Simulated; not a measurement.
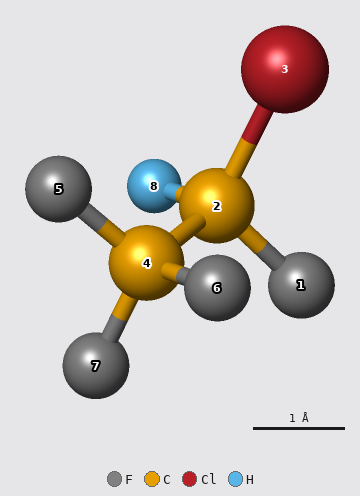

Figure 1. The input geometry (ball-and-stick view, seen at a tilt; atoms are numbered from 1 in the order of the input). Bond lengths as drawn: C–C 1.53 Å, C–Cl 1.75 Å, C–F 1.32 to 1.35 Å and C–H 1.09 Å.

## C$_{2}$HClF$_{4}$: molecular dynamics (part 1 of 2)

The run: molecular dynamics of C$_{2}$HClF$_{4}$, SMILES FC(Cl)C(F)(F)F. Method and program: RKS BLYP/6-31G*.

The geometry comes from this level: PBE0-D4/def2-TZVP. Figures and captions count atoms from 1; the log counts them from 0 in places.

## Output
```
Functional definition: BLYP
  name "BLYP"
  cite "Becke, Phys. Rev. A 38, 3098 (1988) doi:10.1103/PhysRevA.38.3098"
  cite "Lee, Yang & Parr, Phys. Rev. B 37, 785 (1988) doi:10.1103/PhysRevB.37.785"
  parameter beta = 0.0042
  parameter a = 0.04918
  parameter b = 0.132
  parameter c = 0.2533
  parameter d = 0.349
  exchange = b88_x(beta = beta)
  correlation = lyp_c(a = a, b = b, c = c, d = d)
1105 factors; their error is unknown
mean field evaluation 1: about -25474.7365 eV, gradient 4.4e1 eV
mean field evaluation 2: about -25470.7063 eV, gradient 6.9e1 eV
mean field evaluation 4: about -25477.4891 eV, gradient 2.8e0 eV
mean field evaluation 8: about -25477.4961 eV, gradient 5.0e-2 eV
mean field evaluation 16: about -25477.4084 eV, gradient 3.2e-4 eV
mean field -25477.40840966 eV, -936.2774898475 hartree, gradient 2.8e-5 eV, S^2 0.000000; 0 other end points of the search recorded, 0 dependent functions left out
the calculation of the forces begins
reference -25477.40861726 eV, -936.2774974763 hartree; 33, 33 occupied and 78, 78 virtual orbitals, 1105 factors
md step     0: t =     0.00 fs  T =   437.5 K  F+E_penalty+E_count = -25477.40840966 eV  E_kin = 0.452410 eV  (28 SCF iters)
these checks for a lower state are left out or cut short: starts, cluster_reference, orbital_swaps, neighbouring_geometries, increment
1105 factors; their error is unknown
mean field -25477.32926965 eV, -936.2745815058 hartree, gradient 8.1e-6 eV, S^2 0.000000; 0 other end points of the search recorded, 0 dependent functions left out
[... from here on the field's lines of each further geometry are left out, up to the last ...]
md step     1: t =     2.00 fs  T =   419.0 K  F+E_penalty+E_count = -25477.32926965 eV  E_kin = 0.433327 eV  (30 SCF iters)
md step     2: t =     4.00 fs  T =   357.5 K  F+E_penalty+E_count = -25477.23399201 eV  E_kin = 0.369718 eV  (31 SCF iters)
md step     3: t =     6.00 fs  T =   294.3 K  F+E_penalty+E_count = -25477.19953803 eV  E_kin = 0.304371 eV  (31 SCF iters)
md step     4: t =     8.00 fs  T =   299.5 K  F+E_penalty+E_count = -25477.22228948 eV  E_kin = 0.309755 eV  (31 SCF iters)
md step     5: t =    10.00 fs  T =   370.9 K  F+E_penalty+E_count = -25477.26937693 eV  E_kin = 0.383489 eV  (31 SCF iters)
md step     6: t =    12.00 fs  T =   340.5 K  F+E_penalty+E_count = -25477.26674904 eV  E_kin = 0.352059 eV  (31 SCF iters)
md step     7: t =    14.00 fs  T =   282.1 K  F+E_penalty+E_count = -25477.21805047 eV  E_kin = 0.291731 eV  (31 SCF iters)
md step     8: t =    16.00 fs  T =   255.5 K  F+E_penalty+E_count = -25477.18258192 eV  E_kin = 0.264167 eV  (30 SCF iters)
md step     9: t =    18.00 fs  T =   205.4 K  F+E_penalty+E_count = -25477.13860393 eV  E_kin = 0.212358 eV  (32 SCF iters)
md step    10: t =    20.00 fs  T =   231.1 K  F+E_penalty+E_count = -25477.14093246 eV  E_kin = 0.239022 eV  (31 SCF iters)
md step    11: t =    22.00 fs  T =   263.6 K  F+E_penalty+E_count = -25477.19173643 eV  E_kin = 0.272595 eV  (31 SCF iters)
md step    12: t =    24.00 fs  T =   313.4 K  F+E_penalty+E_count = -25477.22659000 eV  E_kin = 0.324104 eV  (31 SCF iters)
md step    13: t =    26.00 fs  T =   336.7 K  F+E_penalty+E_count = -25477.27111778 eV  E_kin = 0.348189 eV  (31 SCF iters)
md step    14: t =    28.00 fs  T =   339.4 K  F+E_penalty+E_count = -25477.30260844 eV  E_kin = 0.350932 eV  (32 SCF iters)
md step    15: t =    30.00 fs  T =   386.9 K  F+E_penalty+E_count = -25477.26553504 eV  E_kin = 0.400043 eV  (31 SCF iters)
md step    16: t =    32.00 fs  T =   333.8 K  F+E_penalty+E_count = -25477.24478435 eV  E_kin = 0.345139 eV  (32 SCF iters)
md step    17: t =    34.00 fs  T =   339.7 K  F+E_penalty+E_count = -25477.23256342 eV  E_kin = 0.351290 eV  (32 SCF iters)
md step    18: t =    36.00 fs  T =   329.2 K  F+E_penalty+E_count = -25477.24883773 eV  E_kin = 0.340451 eV  (50 SCF iters)
md step    19: t =    38.00 fs  T =   362.4 K  F+E_penalty+E_count = -25477.28245493 eV  E_kin = 0.374761 eV  (31 SCF iters)
the calculation of the forces begins
reference -25477.27590949 eV, -936.2726205560 hartree; 33, 33 occupied and 78, 78 virtual orbitals, 1105 factors
1105 factors; their error is unknown
mean field evaluation 192: about -25477.2757 eV, gradient 2.6e-5 eV
mean field -25477.27569857 eV, -936.2726128047 hartree, gradient 2.6e-5 eV, S^2 0.000000; 1 other end points of the search recorded, 0 dependent functions left out
the calculation of the forces begins
reference -25477.27590949 eV, -936.2726205560 hartree; 33, 33 occupied and 78, 78 virtual orbitals, 1105 factors
md step    20: t =    40.00 fs  T =   396.3 K  F+E_penalty+E_count = -25477.27569857 eV  E_kin = 0.409761 eV  (49 SCF iters)
```

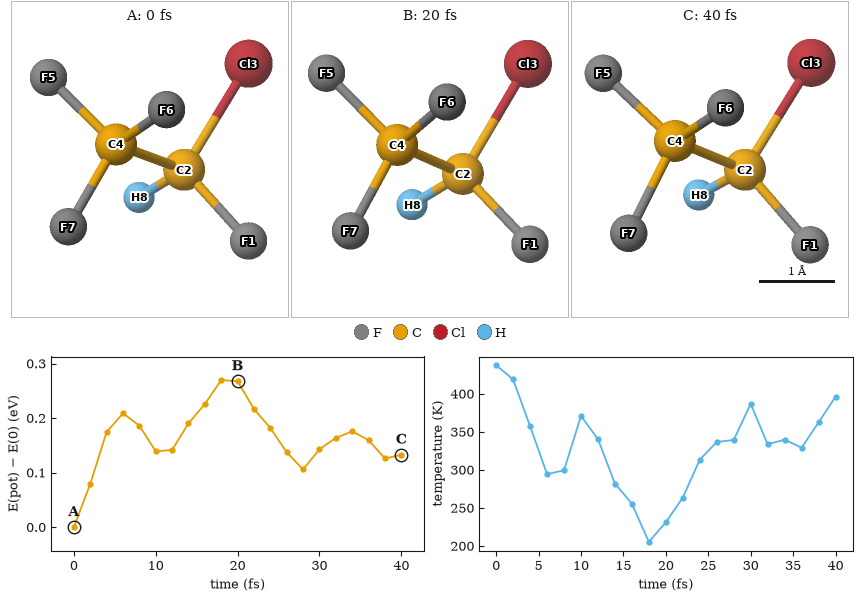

Figure 2. Frames of the molecular dynamics (ball-and-stick, seen at a tilt) above the curves, on which the letters mark them. The trajectory kept here has 21 frames over 40 fs. The temperature starts at 438 K, ranges from 205 to 438 K and averages 330 K over the second half. The potential energy ends 0.133 eV above its first value. After an unweighted best fit of the last frame on the first, the root-mean-square displacement is 0.08 Å.

```
Total energy: -25477.27590949 eV, -936.2726205560 hartree
Atom 0 at    -1.054407    -0.947154     1.061164 Å, force    -0.044868     0.764044     0.374214 eV/Å
Atom 1 at    -0.010644    -0.642132     0.240812 Å, force     0.810054    -1.931890    -0.571828 eV/Å
Atom 2 at     1.549809    -1.301560     0.929170 Å, force     0.038368     0.204122     0.202961 eV/Å
Atom 3 at     0.109204     0.791457    -0.183888 Å, force    -1.482075     1.224819     0.025760 eV/Å
Atom 4 at     1.075511     1.037247    -1.124774 Å, force    -0.752269    -0.370790     0.653021 eV/Å
Atom 5 at     0.293993     1.591879     0.886175 Å, force     0.061413     0.405127    -0.236693 eV/Å
Atom 6 at    -1.173913     1.055801    -0.744860 Å, force     1.424644     0.237537     0.291202 eV/Å
Atom 7 at    -0.151796    -1.201644    -0.666895 Å, force    -0.055267    -0.532969    -0.738637 eV/Å
Dipole moment:    -0.031245    -0.077365    -0.185146 e Å
```

## Trajectory as extended XYZ (Å, eV, eV/Å), 21 frames, from step=0 to step=20
```
8
Properties=species:S:1:pos:R:3:forces:R:3 step=0 time_fs=0.0 energy=-25477.40841 temperature=437.5
F    -1.0094   -0.9970    1.0346   -0.9093  -0.2216   0.7997
C    -0.0268   -0.7524    0.1437   -0.1800   0.1352  -0.7549
Cl    1.5332   -1.1979    0.8125    1.1782  -0.4224   0.4889
C    -0.0584    0.7377   -0.2149   -0.0278  -0.6254   0.1202
F     0.8608    1.0077   -1.1373    1.0887   0.2595  -1.0621
F     0.1518    1.5086    0.8415    0.2488   0.8211   1.2583
F    -1.2559    1.0348   -0.7210   -1.3759   0.2424  -0.5456
H    -0.1953   -1.3415   -0.7592   -0.0227  -0.1887  -0.3046
8
Properties=species:S:1:pos:R:3:forces:R:3 step=1 time_fs=2.0 energy=-25477.32927 temperature=419.0
F    -1.0145   -0.9916    1.0266   -1.1371  -0.2136   1.1947
C    -0.0249   -0.7660    0.1456   -0.4384   0.1114  -1.1593
Cl    1.5194   -1.1971    0.8109    1.6450  -0.5626   0.7630
C    -0.0480    0.7437   -0.2015   -0.3179  -1.3730  -0.8036
F     0.8663    1.0173   -1.1261    1.2301   0.2436  -1.1541
F     0.1656    1.5113    0.8370    0.2119   1.0268   1.7699
F    -1.2478    1.0268   -0.7240   -1.3105   0.3165  -0.3735
H    -0.2081   -1.4244   -0.7223    0.1168   0.4510  -0.2372
8
Properties=species:S:1:pos:R:3:forces:R:3 step=2 time_fs=4.0 energy=-25477.23399 temperature=357.5
F    -1.0200   -0.9864    1.0205   -1.2749  -0.2120   1.3869
C    -0.0248   -0.7794    0.1443   -0.5897   0.1697  -1.3094
Cl    1.5065   -1.1965    0.8109    2.0485  -0.6950   0.9998
C    -0.0357    0.7462   -0.1911   -0.6817  -1.6924  -1.4004
F     0.8748    1.0274   -1.1148    1.3105   0.2061  -1.2142
F     0.1803    1.5169    0.8379    0.1054   0.9909   1.9356
F    -1.2422    1.0172   -0.7288   -1.0694   0.3626  -0.1572
H    -0.2104   -1.4863   -0.6963    0.1514   0.8701  -0.2411
8
Properties=species:S:1:pos:R:3:forces:R:3 step=3 time_fs=6.0 energy=-25477.19954 temperature=294.3
F    -1.0266   -0.9808    1.0162   -1.3685  -0.2608   1.4090
C    -0.0303   -0.7905    0.1410   -0.3428   0.6578  -0.9160
Cl    1.4968   -1.1973    0.8128    2.2399  -0.7911   1.1343
C    -0.0234    0.7427   -0.1855   -0.9575  -1.4522  -1.5491
F     0.8863    1.0367   -1.1056    1.2769   0.1074  -1.1861
F     0.1945    1.5247    0.8431   -0.0687   0.6648   1.6843
F    -1.2378    1.0066   -0.7359   -0.7576   0.3847   0.0423
H    -0.1980   -1.5040   -0.6789   -0.0218   0.6895  -0.6186
8
Properties=species:S:1:pos:R:3:forces:R:3 step=4 time_fs=8.0 energy=-25477.22229 temperature=299.5
F    -1.0335   -0.9755    1.0157   -1.3411  -0.3452   1.2260
C    -0.0386   -0.7971    0.1374    0.1054   1.1615  -0.3885
Cl    1.4926   -1.1989    0.8169    2.1706  -0.8448   1.1370
C    -0.0116    0.7333   -0.1839   -1.1019  -0.7294  -1.3700
F     0.9005    1.0450   -1.0993    1.1214  -0.0637  -1.0678
F     0.2091    1.5331    0.8507   -0.2720   0.1611   1.1723
F    -1.2341    0.9968   -0.7434   -0.4257   0.3712   0.2030
H    -0.1782   -1.4870   -0.6860   -0.2568   0.2892  -0.9120
8
Properties=species:S:1:pos:R:3:forces:R:3 step=5 time_fs=10.0 energy=-25477.26938 temperature=370.9
F    -1.0423   -0.9712    1.0169   -1.1448  -0.4198   0.8887
C    -0.0460   -0.7997    0.1350    0.3743   1.0045  -0.5608
Cl    1.4924   -1.2007    0.8222    1.9169  -0.8829   1.0323
C    -0.0010    0.7200   -0.1862   -1.1251   0.3365  -0.9116
F     0.9154    1.0542   -1.0944    0.9019  -0.2842  -0.9209
F     0.2242    1.5435    0.8610   -0.4853  -0.4492   0.5129
F    -1.2305    0.9880   -0.7488   -0.1210   0.3294   0.3107
H    -0.1682   -1.4594   -0.7323   -0.3169   0.3657  -0.3512
8
Properties=species:S:1:pos:R:3:forces:R:3 step=6 time_fs=12.0 energy=-25477.26675 temperature=340.5
F    -1.0523   -0.9671    1.0189   -0.8966  -0.4769   0.5476
C    -0.0529   -0.8018    0.1326    0.4953   0.6618  -1.0485
Cl    1.4935   -1.2017    0.8287    1.5695  -0.9123   0.8444
C     0.0042    0.7056   -0.1912   -0.8876   1.4574  -0.4047
F     0.9303    1.0641   -1.0904    0.6021  -0.5378  -0.7258
F     0.2377    1.5553    0.8724   -0.6944  -1.0369  -0.1208
F    -1.2257    0.9810   -0.7533    0.0469   0.3007   0.3461
H    -0.1759   -1.4252   -0.7955   -0.2351   0.5440   0.5617
8
Properties=species:S:1:pos:R:3:forces:R:3 step=7 time_fs=14.0 energy=-25477.21805 temperature=282.1
F    -1.0620   -0.9628    1.0228   -0.6348  -0.5091   0.2566
C    -0.0576   -0.8046    0.1299    0.4665   0.6500  -1.1292
Cl    1.4951   -1.2030    0.8358    1.2317  -0.9269   0.6294
C     0.0033    0.6935   -0.1965   -0.3925   2.3787  -0.0684
F     0.9461    1.0719   -1.0889    0.1889  -0.7894  -0.4548
F     0.2501    1.5657    0.8829   -0.8915  -1.4824  -0.6187
F    -1.2216    0.9758   -0.7582    0.1393   0.2935   0.3563
H    -0.1976   -1.3823   -0.8400   -0.1075   0.3857   1.0289
8
Properties=species:S:1:pos:R:3:forces:R:3 step=8 time_fs=16.0 energy=-25477.18258 temperature=255.5
F    -1.0715   -0.9592    1.0271   -0.3275  -0.4898  -0.0265
C    -0.0596   -0.8058    0.1241    0.3895   1.0480  -0.3237
Cl    1.4977   -1.2068    0.8437    0.8973  -0.9072   0.3900
C     0.0002    0.6877   -0.2011    0.1931   2.8960   0.2069
F     0.9618    1.0772   -1.0886   -0.2016  -0.9527  -0.2244
F     0.2614    1.5733    0.8920   -1.0531  -1.7441  -0.9682
F    -1.2173    0.9706   -0.7616    0.1327   0.3560   0.3169
H    -0.2262   -1.3298   -0.8462   -0.0303  -0.2063   0.6290
```

Run time: the run behind this (8 atoms in its input) took 30 s (wall time) on 4 threads of Intel Xeon at 2.7 GHz. Launch command: `dft run in.yaml --threads 4 --pin off --events-out ev --progress --plain --max-ram 10444MiB`. The host was shared, and the program was a development build.
